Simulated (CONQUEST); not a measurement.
## Hf: density-of-states run

- system: Hf (slab, 5 atoms in the cell)
- method: Kohn-Sham DFT of a periodic cell, PBE, PseudoDojo NC PBE, no spin polarisation (CONQUEST 1.3)

The structure derives from an entry of the Crystallography Open Database. It belongs to a series of runs on one base structure; here: the (1 0 0) slab of Hf, cut from the database cell, not relaxed.

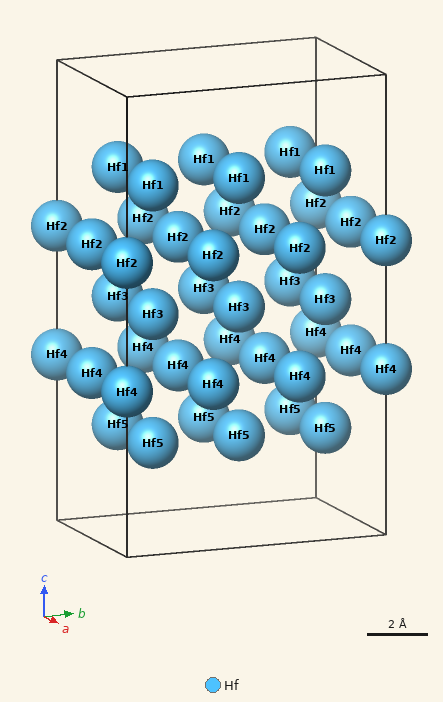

The input geometry (spheres-only view of the 2 × 3 repeat of the cell, with the vacuum cut short, seen slightly off an axis; atoms are numbered from 1 in the order of the input).

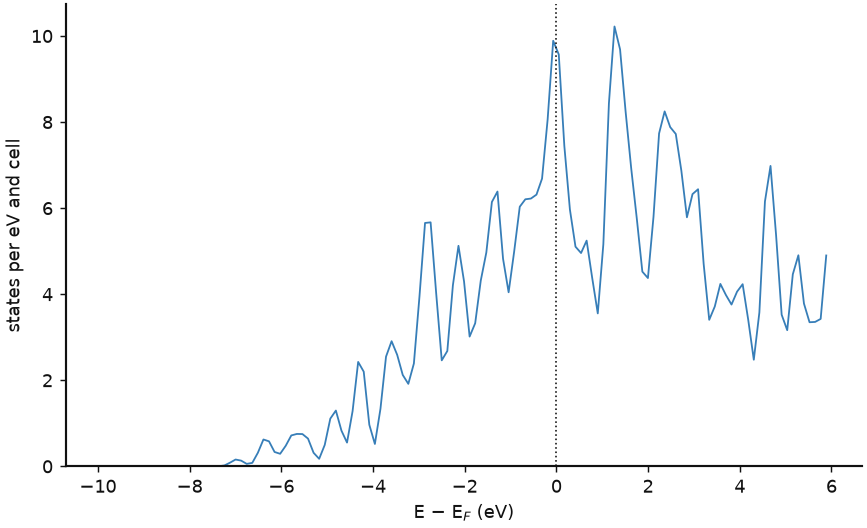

Density of states from the levels on the mesh of the run, whose fine structure reflects that mesh, with energies from the Fermi level of the run. At the top of the window the curve may fall because the computed bands end.

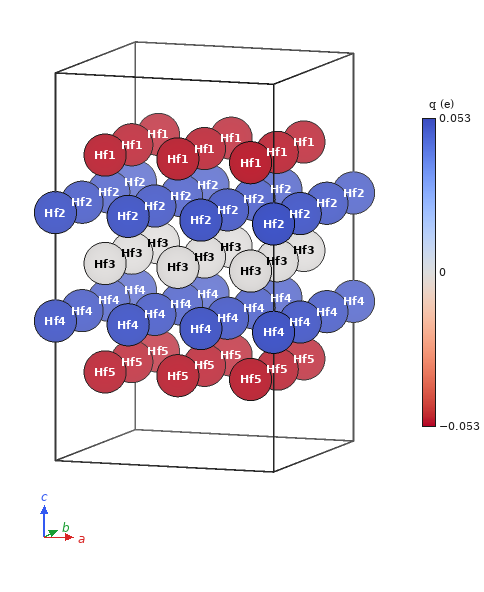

Mulliken charges, as the colour of each atom (spheres-only view of the 3 × 3 repeat of the cell, with the vacuum cut short, seen slightly off an axis; atoms are numbered from 1 in the order of the input). By element: Hf −0.05 to +0.05 e.

The input that produced these results follows, with the program's output.

## Input file
```
IO.Title Hf
IO.Coordinates coords.dat
IO.FractionalAtomicCoords T
IO.Iprint 2
IO.Iprint_init 1
General.NumberOfSpecies 1
General.PseudopotentialType hamann
AtomMove.TypeOfRun static
AtomMove.FullStress T
Grid.GridCutoff 120
DM.SolutionMethod diagon
Diag.MPMesh T
Diag.GammaCentred T
Diag.MPMeshX 6
Diag.MPMeshY 6
Diag.MPMeshZ 1
Diag.kT 0.00183747
minE.SCTolerance 1e-6
SC.MaxIters 100
IO.AtomChargeOutput T
SC.KerkerPreCondition T
SC.KerkerFactor 0.3
SC.LinearMixingFactor 0.3
IO.writeDOS T
IO.write_proj_DOS T
%block ChemicalSpeciesLabel
1 178.490 Hf
%endblock
```

Run as:
```bash
Conquest, then PostProcessCQ with the Process lines added to Conquest_input
```

## Output
```
Simulation cell dimensions:     5.9329 a0 x     5.9329 a0 x    45.1267 a0

      Atomic coordinates (a0)
         Atom         X         Y         Z  Species
            1    2.9664    2.9664   30.9537        1
            2    0.0000    0.0000   26.7585        1
            3    2.9664    2.9664   22.5633        1
            4    0.0000    0.0000   18.3681        1
            5    2.9664    2.9664   14.1729        1

         Monkhorst-Pack mesh:   6 x   6 x   1 gamma-centred
        This calculation includes non-local pseudopotentials,
         with a maximum core radius of      8.28664387

    Job title: Hf
    Job to be run: static calculation

    Ground state search:
      Support functions represented with PAO basis
      1:1 PAO to SF mapping
      Non-spin-polarised electrons
      Solving for the K matrix using diagonalisation
      Using Fermi-Dirac smearing

    Integration grid size:     32 x   32 x  240

    Integration grid spacing:  0.185 a0 x 0.185 a0 x 0.188 a0

    Number of species:  1
    --------------------------------------------------------
    |   #  mass (au)  Charge (e)  SF Rad (a0)  NSF  Label  |
    --------------------------------------------------------
    |   1    178.490      12.000        8.649   13  Hf     |
    --------------------------------------------------------
          SCF tolerance:                 0.00000100
          SCF iterations:               100

    The functional used will be GGA PBE96

           radial cut-off to be used is taken to be max PAO cut-off radius for this species:    8.286644

           greatest ang. mom. for making density from PAOs:  2
    Minimum blocs/proc is     3840. Maximum blocs/proc is     3840
    set_atom_dens: In set_atomic_density, electrons :      60.000000000000
 matrix_size & matrix_size_padH =           65          65

    Screened ion int: energy:    -187.080829869804 Ha

    new_SC_potl: Starting.  Tolerance:  0.10000E-05

    PulayMixSC: Starting Pulay mixing, A_up =  0.300 A_dn =  0.300
    PulayMixSC: Spin non-polarised calculation.
    PulayMixSC: with Kerker preconditioning, q0 =  0.300
          Harris-Foulkes Energy            :      -282.002416543371623 Ha
          GroundState Energy (E-(1/2)TS)   :      -282.003097059910374 Ha
          Free Energy (E-TS)               :      -282.003777576449181 Ha
          DFT Total Energy                 :      -280.674522827615192 Ha
          Total number of electrons        :        60.000000000002125
    PulayMixSC: Pulay iteration     1 residual:              0.21924E-02
          Harris-Foulkes Energy            :      -281.982168776240542 Ha
          GroundState Energy (E-(1/2)TS)   :      -281.982841900776180 Ha
          Free Energy (E-TS)               :      -281.983515025311817 Ha
          DFT Total Energy                 :      -280.997439854475601 Ha
          Total number of electrons        :        60.000043579605311
    PulayMixSC: Pulay iteration     2 residual:              0.18711E-02
          Harris-Foulkes Energy            :      -281.930658034836938 Ha
          GroundState Energy (E-(1/2)TS)   :      -281.931975388284741 Ha
          Free Energy (E-TS)               :      -281.933292741732487 Ha
          DFT Total Energy                 :      -281.862476198931972 Ha
          Total number of electrons        :        60.000203329170638
    PulayMixSC: Pulay iteration     3 residual:              0.87125E-03
          Harris-Foulkes Energy            :      -281.931093059477860 Ha
          GroundState Energy (E-(1/2)TS)   :      -281.932115491917671 Ha
          Free Energy (E-TS)               :      -281.933137924357425 Ha
          DFT Total Energy                 :      -281.676816737457898 Ha
          Total number of electrons        :        60.000125115777116
    PulayMixSC: Pulay iteration     4 residual:              0.81137E-03
          Harris-Foulkes Energy            :      -281.917163569184538 Ha
          GroundState Energy (E-(1/2)TS)   :      -281.918668830130457 Ha
          Free Energy (E-TS)               :      -281.920174091076376 Ha
          DFT Total Energy                 :      -281.882364224126150 Ha
          Total number of electrons        :        60.000143637741218
    PulayMixSC: Pulay iteration     5 residual:              0.31197E-03
          Harris-Foulkes Energy            :      -281.916417590744970 Ha
          GroundState Energy (E-(1/2)TS)   :      -281.917889639614998 Ha
          Free Energy (E-TS)               :      -281.919361688485026 Ha
          DFT Total Energy                 :      -281.863545115311581 Ha
          Total number of electrons        :        60.000145200565981
    PulayMixSC: Pulay iteration     6 residual:              0.27809E-03
          Harris-Foulkes Energy            :      -281.914722409337060 Ha
          GroundState Energy (E-(1/2)TS)   :      -281.916271862893836 Ha
          Free Energy (E-TS)               :      -281.917821316450670 Ha
          DFT Total Energy                 :      -281.881321325419549 Ha
          Total number of electrons        :        60.000159177857384
    PulayMixSC: Pulay iteration     7 residual:              0.20579E-03
          Harris-Foulkes Energy            :      -281.913837393017047 Ha
          GroundState Energy (E-(1/2)TS)   :      -281.915441177440130 Ha
          Free Energy (E-TS)               :      -281.917044961863155 Ha
          DFT Total Energy                 :      -281.893609165797045 Ha
          Total number of electrons        :        60.000155468790489
    PulayMixSC: Pulay iteration     8 residual:              0.15817E-03
          Harris-Foulkes Energy            :      -281.912911026245979 Ha
          GroundState Energy (E-(1/2)TS)   :      -281.914573796819127 Ha
          Free Energy (E-TS)               :      -281.916236567392275 Ha
          DFT Total Energy                 :      -281.906854774306851 Ha
          Total number of electrons        :        60.000154745790134
    PulayMixSC: Pulay iteration     9 residual:              0.11557E-03
          Harris-Foulkes Energy            :      -281.912689929008309 Ha
          GroundState Energy (E-(1/2)TS)   :      -281.914362140750654 Ha
          Free Energy (E-TS)               :      -281.916034352493000 Ha
          DFT Total Energy                 :      -281.907027493129078 Ha
          Total number of electrons        :        60.000163658439938
    PulayMixSC: Pulay iteration    10 residual:              0.98096E-04
          Harris-Foulkes Energy            :      -281.912527261214336 Ha
          GroundState Energy (E-(1/2)TS)   :      -281.914208271393477 Ha
          Free Energy (E-TS)               :      -281.915889281572561 Ha
          DFT Total Energy                 :      -281.908366793456253 Ha
          Total number of electrons        :        60.000164121944962
[... 24 further cycles ...]
    PulayMixSC: Pulay iteration    35 residual:              0.67047E-05
          Harris-Foulkes Energy            :      -281.911455397627094 Ha
          GroundState Energy (E-(1/2)TS)   :      -281.913208374093699 Ha
          Free Energy (E-TS)               :      -281.914961350560361 Ha
          DFT Total Energy                 :      -281.911465412287555 Ha
          Total number of electrons        :        60.000156995252880
    PulayMixSC: Pulay iteration    36 residual:              0.41044E-05
          Harris-Foulkes Energy            :      -281.911459239601186 Ha
          GroundState Energy (E-(1/2)TS)   :      -281.913212094469770 Ha
          Free Energy (E-TS)               :      -281.914964949338412 Ha
          DFT Total Energy                 :      -281.911466035609692 Ha
          Total number of electrons        :        60.000165247125118
    PulayMixSC: Pulay iteration    37 residual:              0.28841E-05
          Harris-Foulkes Energy            :      -281.911461306805677 Ha
          GroundState Energy (E-(1/2)TS)   :      -281.913214556639389 Ha
          Free Energy (E-TS)               :      -281.914967806473157 Ha
          DFT Total Energy                 :      -281.911465277945183 Ha
          Total number of electrons        :        60.000165214543919
    PulayMixSC: Pulay iteration    38 residual:              0.24622E-05
          Harris-Foulkes Energy            :      -281.911463020132373 Ha
          GroundState Energy (E-(1/2)TS)   :      -281.913216468291807 Ha
          Free Energy (E-TS)               :      -281.914969916451298 Ha
          DFT Total Energy                 :      -281.911464409345513 Ha
          Total number of electrons        :        60.000165374355490
    PulayMixSC: Pulay iteration    39 residual:              0.21877E-05
          Harris-Foulkes Energy            :      -281.911465821099512 Ha
          GroundState Energy (E-(1/2)TS)   :      -281.913219166961994 Ha
          Free Energy (E-TS)               :      -281.914972512824477 Ha
          DFT Total Energy                 :      -281.911465093066795 Ha
          Total number of electrons        :        60.000162497489839
    PulayMixSC: Pulay iteration    40 residual:              0.15743E-05
          Harris-Foulkes Energy            :      -281.911466113137749 Ha
          GroundState Energy (E-(1/2)TS)   :      -281.913219463475116 Ha
          Free Energy (E-TS)               :      -281.914972813812540 Ha
          DFT Total Energy                 :      -281.911465195705830 Ha
          Total number of electrons        :        60.000162731983224
    PulayMixSC: Pulay iteration    41 residual:              0.14786E-05
          Harris-Foulkes Energy            :      -281.911466298155233 Ha
          GroundState Energy (E-(1/2)TS)   :      -281.913219673301455 Ha
          Free Energy (E-TS)               :      -281.914973048447678 Ha
          DFT Total Energy                 :      -281.911465256601048 Ha
          Total number of electrons        :        60.000167452237484
    PulayMixSC: Pulay iteration    42 residual:              0.12205E-05
          Harris-Foulkes Energy            :      -281.911466150874844 Ha
          GroundState Energy (E-(1/2)TS)   :      -281.913219486252217 Ha
          Free Energy (E-TS)               :      -281.914972821629533 Ha
          DFT Total Energy                 :      -281.911465294821141 Ha
          Total number of electrons        :        60.000168143562405
    PulayMixSC: Pulay iteration    43 residual:              0.11090E-05
          Harris-Foulkes Energy            :      -281.911466049336923 Ha
          GroundState Energy (E-(1/2)TS)   :      -281.913219079778401 Ha
          Free Energy (E-TS)               :      -281.914972110219821 Ha
          DFT Total Energy                 :      -281.911466031520149 Ha
          Total number of electrons        :        60.000163530466509
    PulayMixSC: Pulay iteration    44 residual:              0.65946E-06
    PulayMixSC: Reached SCF tolerance of  0.65946E-06 after     44 iterations
      | Number of electrons      =        60.000164
      |* band energy as 2Tr[K.H] =       -68.073148064641956 Ha
      |  screened ion-ion energy =      -187.080829869803637 Ha
      |  Ha correction           =        -1.051551015062075 Ha
      |  XC correction           =       -25.705916410547268 Ha
      | GS Energy as E-(1/2)TS   =      -281.913219079778401 Ha
      | Free Energy as E-TS      =      -281.914972110219821 Ha
      |* Harris-Foulkes energy   =      -281.911466049336923 Ha
      |* DFT total energy        =      -281.911466031520149 Ha
      |  estimated accuracy      =        -0.000000017816774 Ha
    get_E_and_F: Change in energy during last step of electronic optimisation:  0.10154E-06

    BIBLIOGRAPHY: Please consider citing the following references in the conquest.bib file

    CONQUEST:         Bowler2002pt, Miyazaki2004, Nakata2020
    Basis:            Bowler2019
    DM:               Bowler:2006xr
    Pseudopotentials: Hamann2013, Bowler2019
    XC functional:    Perdew1996
```

## File coords.dat
```
    5.9328974176     0.0000000000     0.0000000000
    0.0000000000     5.9328974176     0.0000000000
    0.0000000000     0.0000000000    45.1266598561
5
  0.5000000000   0.5000000000   0.6859296480 1 T T T
  0.0000000000   0.0000000000   0.5929648240 1 T T T
  0.5000000000   0.5000000000   0.5000000000 1 T T T
  0.0000000000   0.0000000000   0.4070351760 1 T T T
  0.5000000000   0.5000000000   0.3140703520 1 T T T
```

## File PostProcessCQ.log
```
CONQUEST charge density conversion and STM image simulation

D. R. Bowler (UCL) and A. Nakata (NIMS)

  Creating projected density of states (pDOS); also generating DOS

  Calculating density of states (DOS)
    Reading k-points from eigenvalues file, not setting from input file
    Fermi level:     -0.17093 Ha   (=    -4.651 eV)
  Reading bands between   -0.100E+13Ha and    0.100E+13Ha
  Bands     1 to    65 were written out by CONQUEST
  DOS lower limit set by user:     -0.97090 Ha
  DOS upper limit set by user:      0.32910 Ha
  Sigma set by user:     0.005000 Ha
  Dividing DOS into   301 bins of width     0.004467 Ha
 iDOS_low is    20.000000016000083
  DOS between      -0.991 Ha and Ef integrates to       20.000 electrons
  DOS between      -0.991 Ha and       0.349 Ha integrates to       72.700 electrons

  Calculating projected density of states (DOS)
    Resolving in l
    Producing pDOS for all atoms in cell
  Opening block file: hilbert_make_blk.dat
  Original run on        1 processors
  Results of integrating pDOS between      -0.991 and       0.349 Ha (electrons per atom).
       Atom       Total        l=0        l=1        l=2
          1       4.055      0.861      0.516      2.677
          2       3.945      0.700      0.507      2.738
          3       4.000      0.710      0.512      2.779
          4       3.945      0.700      0.507      2.738
          5       4.055      0.861      0.516      2.677
  Integrated pDOS:      20.000 electrons
```

## Summary

- outcome: converged
- electrons treated: 60
- free energy: −7671.2972 eV
- Fermi energy of the self-consistent step: −4.651 eV
- gap on the k-point mesh: none (metallic)
- hardware: 1 thread of AMD EPYC (Zen 3), 189 GiB of memory available, shared host
- wall time: 5.7 min
- peak memory: 0.84 GiB

Points of doubt noted for this run: small atomic basis. Spin–orbit coupling is left out, which matters for Hf.
